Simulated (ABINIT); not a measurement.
Hubbard response calculation, with input and output: AlNi (part 1 of 2)

The run: hubbard response calculation of AlNi (Pm-3m, 2 atoms in the cell). Method and program: Kohn-Sham DFT of a periodic cell, LDA, DFT+U, JTH PAW LDA v2.0, spin-polarised (ABINIT 10.8.3).

The structure derives from an entry of the Crystallography Open Database.

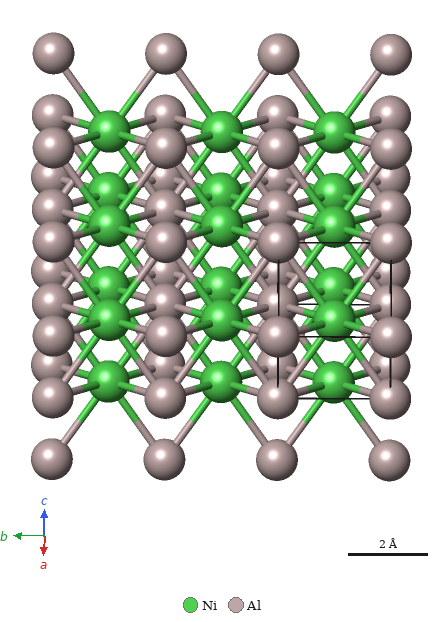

**Figure 1.** The input geometry (ball-and-stick view of the cell of the calculation, repeated 2 × 3 × 3, seen at an oblique angle). An atom can appear more than once, as a periodic image. Near neighbours in the periodic cell (some may lie outside the picture): Ni has 8 Al at 2.50 Å; Al has 8 Ni at 2.50 Å.

### Input
```
# Datasets
ndtset 2

# Pseudopotentials
pp_dirpath "./"
pseudos "Ni.LDA_PW-JTH.xml, Al.LDA_PW-JTH.xml"

# Structure
acell 3*1.0 Angstrom
rprim
     2.8810000000     0.0000000000     0.0000000000
     0.0000000000     2.8810000000     0.0000000000
     0.0000000000     0.0000000000     2.8810000000
ntypat 2
znucl 28 13
natom 2
typat 1 2
xred
            1/2            1/2            1/2
            0.0            0.0            0.0

# Plane-wave basis
ecut 41.0
pawecutdg 63.0

# k points
kptopt 2
ngkpt 4 4 4
nshiftk 1
shiftk 0.0 0.0 0.0

# Exchange and correlation
ixc 7

# Bands and occupations
nband 15
occopt 4
tsmear 0.136 eV

# Spin
nsppol 2
spinat
     0.0000000000     0.0000000000     1.0000000000
     0.0000000000     0.0000000000     0.0000000000
nsym 1

# DFT+U
usepawu 1
lpawu 2 -1
upawu 0.0 0.0 eV
jpawu 0.0 0.0 eV
dmatpuopt 2

# SCF cycle
nstep 120
tolvrs 1.0e-9

# Output
prteig 0
prtebands 0
prtden 0
prtwf 0

# Linear response
irdwfk 1
macro_uj 1
pawujat 1
pawujv1 -0.1 eV
pawujv2 0.1 eV
```

### File gs.abi
```
# Pseudopotentials
pp_dirpath "./"
pseudos "Ni.LDA_PW-JTH.xml, Al.LDA_PW-JTH.xml"

# Structure
acell 3*1.0 Angstrom
rprim
     2.8810000000     0.0000000000     0.0000000000
     0.0000000000     2.8810000000     0.0000000000
     0.0000000000     0.0000000000     2.8810000000
ntypat 2
znucl 28 13
natom 2
typat 1 2
xred
            1/2            1/2            1/2
            0.0            0.0            0.0

# Plane-wave basis
ecut 41.0
pawecutdg 63.0

# k points
kptopt 2
ngkpt 4 4 4
nshiftk 1
shiftk 0.0 0.0 0.0

# Exchange and correlation
ixc 7

# Bands and occupations
nband 15
occopt 4
tsmear 0.136 eV

# Spin
nsppol 2
spinat
     0.0000000000     0.0000000000     1.0000000000
     0.0000000000     0.0000000000     0.0000000000
nsym 1

# DFT+U
usepawu 1
lpawu 2 -1
upawu 0.0 0.0 eV
jpawu 0.0 0.0 eV
dmatpuopt 2

# SCF cycle
nstep 120
tolvrs 1.0e-9

# Output
prteig 0
prtebands 0
prtden 0
```

Machine: 1 thread of Arm Neoverse V2, 112 GiB of memory available, shared host.

Run as:
```bash
abinit gs.abi > log 2>&1
ln -s gso_WFK runi_DS1_WFK
ln -s gso_WFK runi_DS2_WFK
abinit run.abi > log 2>&1
lruj runo_DS1_LRUJ.nc runo_DS2_LRUJ.nc > lruj.log 2>&1
```

### Log
```
.Version 10.8.3 of ABINIT
 DATASET    1 : space group P1 (#  1); Bravais aP (primitive triclinic)
================================================================================
 Values of the parameters that define the memory need for DATASET  1.
     intxc =       0    ionmov =       0      iscf =      17    lmnmax =      18
     lnmax =       6     mgfft =      32  mpssoang =       3    mqgrid =    3001
     natom =       2  nloc_mem =       2    nspden =       2   nspinor =       1
    nsppol =       2      nsym =       1    n1xccc =       1    ntypat =       2
    occopt =       4   xclevel =       1
       mpw =        2040          nfft =       32768          nkpt =          36
 PAW method is used; the additional fine FFT grid is defined by:
   mgfftf=        40    nfftf =     64000
================================================================================
================================================================================

 DATASET    2 : space group P1 (#  1); Bravais aP (primitive triclinic)
================================================================================
 Values of the parameters that define the memory need for DATASET  2.
     intxc =       0    ionmov =       0      iscf =      17    lmnmax =      18
     lnmax =       6     mgfft =      32  mpssoang =       3    mqgrid =    3001
     natom =       2  nloc_mem =       2    nspden =       2   nspinor =       1
    nsppol =       2      nsym =       1    n1xccc =       1    ntypat =       2
    occopt =       4   xclevel =       1
       mpw =        2040          nfft =       32768          nkpt =          36
 PAW method is used; the additional fine FFT grid is defined by:
   mgfftf=        40    nfftf =     64000
================================================================================
================================================================================

--------------------------------------------------------------------------------
------------- Echo of variables that govern the present computation ------------
--------------------------------------------------------------------------------
 -outvars: echo values of preprocessed input variables --------
            acell      1.8897261259E+00  1.8897261259E+00  1.8897261259E+00 Bohr
              amu      5.86900000E+01  2.69815390E+01
         atvshift1      -0.00367   -0.00367   -0.00367   -0.00367   -0.00367
                        -0.00367   -0.00367   -0.00367   -0.00367   -0.00367
                         0.00000    0.00000    0.00000    0.00000    0.00000
                         0.00000    0.00000    0.00000    0.00000    0.00000
         atvshift2       0.00367    0.00367    0.00367    0.00367    0.00367
                         0.00367    0.00367    0.00367    0.00367    0.00367
                         0.00000    0.00000    0.00000    0.00000    0.00000
                         0.00000    0.00000    0.00000    0.00000    0.00000
           diemix      4.50000000E-01
             ecut      4.10000000E+01 Hartree
           irdwfk           1
              ixc           7
           jdtset        1    2
           kptopt           2
         kptrlatt        4    0    0      0    4    0      0    0    4
          kptrlen      2.17772039E+01
            lpawu           2      -1
         macro_uj        1
            natom           2
            nband          15
        natvshift        5
           ndtset           2
            ngfft          32      32      32
          ngfftdg          40      40      40
             nkpt          36
           nspden           2
           nsppol           2
            nstep         120
             nsym           1
           ntypat           2
           occopt           4
        pawecutdg      6.30000000E+01 Hartree
           pawujv1    -3.6749322176E-03 Hartree
           pawujv2     3.6749322176E-03 Hartree
           prtden           0
        prtebands           0
           prteig           0
            prtwf           0
            rprim      2.8810000000E+00  0.0000000000E+00  0.0000000000E+00
                       0.0000000000E+00  2.8810000000E+00  0.0000000000E+00
                       0.0000000000E+00  0.0000000000E+00  2.8810000000E+00
          spgroup           1
           spinat      0.0000000000E+00  0.0000000000E+00  1.0000000000E+00
                       0.0000000000E+00  0.0000000000E+00  0.0000000000E+00
           tolvrs      1.00000000E-09
           tsmear      4.99790782E-03 Hartree
            typat      1  2
          usepawu           1
           useylm           1
           xangst      1.4405000000E+00  1.4405000000E+00  1.4405000000E+00
                       0.0000000000E+00  0.0000000000E+00  0.0000000000E+00
            xcart      2.7221504844E+00  2.7221504844E+00  2.7221504844E+00
                       0.0000000000E+00  0.0000000000E+00  0.0000000000E+00
             xred      5.0000000000E-01  5.0000000000E-01  5.0000000000E-01
                       0.0000000000E+00  0.0000000000E+00  0.0000000000E+00
            znucl       28.00000   13.00000

================================================================================

 chkinp: Checking input parameters for consistency, jdtset=   1.

 chkinp: Checking input parameters for consistency, jdtset=   2.

================================================================================
== DATASET  1 ==================================================================

--- !DatasetInfo
iteration_state: {dtset: 1, }
dimensions: {natom: 2, nkpt: 36, mband: 15, nsppol: 2, nspinor: 1, nspden: 2, mpw: 2040, }
cutoff_energies: {ecut:  41.0, pawecutdg:  63.0, }
electrons: {nelect:   2.10000000E+01, charge:   0.00000000E+00, occopt:   4.00000000E+00, tsmear:   4.99790782E-03, }
meta: {optdriver: 0, ionmov: 0, optcell: 0, iscf: 17, paral_kgb: 0, }
...

 Exchange-correlation functional for the present dataset will be:
  LDA: Perdew-Wang 92 LSD fit to Ceperley-Alder data - ixc=7
  J.P.Perdew and Y.Wang, PRB 45, 13244 (1992)

 Real(R)+Recip(G) space primitive vectors, cartesian coordinates (Bohr,Bohr^-1):
 R(1)=  5.4443010  0.0000000  0.0000000  G(1)=  0.1836783  0.0000000  0.0000000
 R(2)=  0.0000000  5.4443010  0.0000000  G(2)=  0.0000000  0.1836783  0.0000000
 R(3)=  0.0000000  0.0000000  5.4443010  G(3)=  0.0000000  0.0000000  0.1836783
 Unit cell volume ucvol=  1.6137133E+02 bohr^3
 Angles (23,13,12)=  9.00000000E+01  9.00000000E+01  9.00000000E+01 degrees

 Coarse grid specifications (used for wave-functions):

 getcut: wavevector=  0.0000  0.0000  0.0000  ngfft=  32  32  32
         ecut(hartree)=     41.000   => boxcut(ratio)=   2.03916

 Fine grid specifications (used for densities):

 getcut: wavevector=  0.0000  0.0000  0.0000  ngfft=  40  40  40
         ecut(hartree)=     63.000   => boxcut(ratio)=   2.05628

--- Pseudopotential description ------------------------------------------------
- pspini: atom type   1  psp file is ./Ni.LDA_PW-JTH.xml
 Pseudopotential format is: paw10
 basis_size (lnmax)=  6 (lmn_size= 18), orbitals=   0   0   1   1   2   2
 Spheres core radius: rc_sph= 1.81432190
 Shapefunction is SIN type: shapef(r)=[sin(pi*r/rshp)/(pi*r/rshp)]**2
 Radius for shape functions =  1.60094920
 Compensation charge density is not taken into account in XC energy/potential

- pspini: atom type   2  psp file is ./Al.LDA_PW-JTH.xml
 Pseudopotential format is: paw10
 basis_size (lnmax)=  4 (lmn_size=  8), orbitals=   0   0   1   1
 Spheres core radius: rc_sph= 1.90363307
 Shapefunction is SIN type: shapef(r)=[sin(pi*r/rshp)/(pi*r/rshp)]**2
 Radius for shape functions =  1.60786206
 Compensation charge density is not taken into account in XC energy/potential

   3.60843340E+02                                ecore*ucvol(ha*bohr**3)
--------------------------------------------------------------------------------

-inwffil : will read wavefunctions from disk file runi_DS1_WFK

 ******************************************
 DFT+U Method used: FLL
 ******************************************

================================================================================

--- !BeginCycle
iteration_state: {dtset: 1, }
solver: {iscf: 17, nstep: 120, nline: 4, wfoptalg: 10, }
tolerances: {tolvrs: 1.00E-09, }
...

     iter   Etot(hartree)      deltaE(h)  residm     nres2   difmagsph maxmagsph
 ETOT  1  -173.21706070439    -1.732E+02 3.689E-05 4.697E-02 1.015E-07 1.015E-07
 ETOT  2  -173.21710047993    -3.978E-05 2.150E-05 8.899E-02 8.193E-08 6.578E-08
 ETOT  3  -173.21702078264     7.970E-05 2.593E-05 2.196E-04 4.407E-06 4.427E-06
 ETOT  4  -173.21702154794    -7.653E-07 2.998E-05 3.747E-05 3.204E-06 1.223E-06
 ETOT  5  -173.21702147006     7.788E-08 5.976E-06 1.087E-05 1.371E-07 1.085E-06
 ETOT  6  -173.21702146197     8.086E-09 1.707E-05 2.538E-07 4.152E-07 6.703E-07
 ETOT  7  -173.21702146112     8.460E-10 2.645E-06 8.772E-09 4.726E-07 1.976E-07
 ETOT  8  -173.21702146113    -5.087E-12 9.046E-06 3.488E-09 8.992E-08 1.077E-07
 ETOT  9  -173.21702146112     1.108E-11 1.189E-06 2.064E-11 1.007E-07 4.803E-08

 At SCF step    9       nres2   =  2.06E-11 < tolvrs=  1.00E-09 =>converged.

 Cartesian components of stress tensor (hartree/bohr^3)
  sigma(1 1)=  3.13272147E-04  sigma(3 2)=  2.21651747E-10
  sigma(2 2)=  3.13270445E-04  sigma(3 1)= -3.70718988E-10
  sigma(3 3)=  3.13271404E-04  sigma(2 1)= -3.09091066E-11

--- !ResultsGS
iteration_state: {dtset: 1, }
comment   : Summary of ground state results
lattice_vectors:
- [  5.4443010,   0.0000000,   0.0000000, ]
- [  0.0000000,   5.4443010,   0.0000000, ]
- [  0.0000000,   0.0000000,   5.4443010, ]
lattice_lengths: [   5.44430,    5.44430,    5.44430, ]
lattice_angles: [ 90.000,  90.000,  90.000, ] # degrees, (23, 13, 12)
lattice_volume:   1.6137133E+02
convergence: {deltae:  1.108E-11, res2:  2.064E-11, residm:  1.189E-06, diffor: null, }
etotal    :  -1.73217021E+02
entropy   :   0.00000000E+00
fermie    :   4.10706495E-01
cartesian_stress_tensor: # hartree/bohr^3
- [  3.13272147E-04,  -3.09091066E-11,  -3.70718988E-10, ]
- [ -3.09091066E-11,   3.13270445E-04,   2.21651747E-10, ]
- [ -3.70718988E-10,   2.21651747E-10,   3.13271404E-04, ]
pressure_GPa:  -9.2168E+00
xred      :
- [  5.0000E-01,   5.0000E-01,   5.0000E-01, Ni]
- [  0.0000E+00,   0.0000E+00,   0.0000E+00, Al]
cartesian_forces: # hartree/bohr
- [  2.90415146E-10,  -6.02057039E-10,   3.33704912E-11, ]
- [ -2.90415146E-10,   6.02057039E-10,  -3.33704912E-11, ]
force_length_stats: {min:   6.69273655E-10, max:   6.69273655E-10, mean:   6.69273655E-10, }
...

 Integrated electronic and magnetization densities in atomic spheres:
 ------------------------------------------------------------------------------------------------------------
 Radius=ratsph(iatom), smearing ratsm=  0.0000. Diff(up-dn)=approximate z local magnetic moment.
    Atom    Radius    up_density   dn_density  Total(up+dn)  Diff(up-dn)
    1 Ni   1.81432     7.964013     7.964013     15.928025     0.000000
    2 Al   1.90363     0.402280     0.402280      0.804559    -0.000000
 ------------------------------------------------------------------------------------------------------------
  Sum:                 8.366292     8.366292     16.732585    -0.000000
 Total magnetization (from the atomic spheres):               -0.000000
 Total magnetization (exact up - dn):                         -0.000000

 ---------- DFT+U DATA ---------------------------------------------------

 ====== For Atom     1, occupations for correlated orbitals. lpawu =   2

 Atom   1. Occ. for lpawu and for spin  1 =   3.81293
 Atom   1. Occ. for lpawu and for spin  2 =   3.81293
 => On atom   1,  local Mag. for lpawu is       -0.000000

 == Occupation matrix for correlated orbitals:

 Occupation matrix for spin  1
     0.76674   -0.00000    0.00000    0.00000   -0.00000
    -0.00000    0.76674    0.00000   -0.00000   -0.00000
     0.00000    0.00000    0.75636   -0.00000   -0.00000
     0.00000   -0.00000   -0.00000    0.76674   -0.00000
    -0.00000   -0.00000   -0.00000   -0.00000    0.75636

 Occupation matrix for spin  2
     0.76674   -0.00000    0.00000    0.00000   -0.00000
    -0.00000    0.76674    0.00000   -0.00000   -0.00000
     0.00000    0.00000    0.75636   -0.00000   -0.00000
     0.00000   -0.00000   -0.00000    0.76674   -0.00000
    -0.00000   -0.00000   -0.00000   -0.00000    0.75636

 ---------- calculate U, (J) start ----------

 All pawujat  ok and equal to   1
 macro_uj=1 and nspden=2: standard determination of Hubbard U-parameter

*********************************************************************
************************  Linear Response U  ************************

 Info printed for perturbed atom:    1

  Perturbations           Occupations
 --------------- -----------------------------
    alpha [eV]     Unscreened      Screened
 --------------- -----------------------------
   0.0000000000   7.6131123883   7.6131123883
  -0.1000000000   7.6286451594   7.6258602104

                    Scalar response functions:
                    Chi0 [eV^-1]:     -0.34517
                    Chi [eV^-1]:      -0.12748

 The scalar U from the two-point regression scheme is   4.94738 eV.
*********************************************************************
*********************************************************************
Note: For more reliable linear regressions of the response
matrices, it is advised that you have more than two points.
See the LRUJ protocol for more information.

 URES      ii    nat       r_max    U(J)[eV]   U_ASA[eV]   U_inf[eV]
 URES       1      1     0.00000     1.23684     0.99466     0.96224
 URES       2      8     9.42980     4.33659     3.48745     3.37377
 URES       3     27     9.42980     4.76437     3.83148     3.70658
 URES       4     64    18.85960     4.87009     3.91649     3.78883
 URES       5    125    18.85960     4.90780     3.94682     3.81816
 URES       6    216    28.28940     4.92447     3.96023     3.83113

 ---------- calculate U, (J) end --------------
```
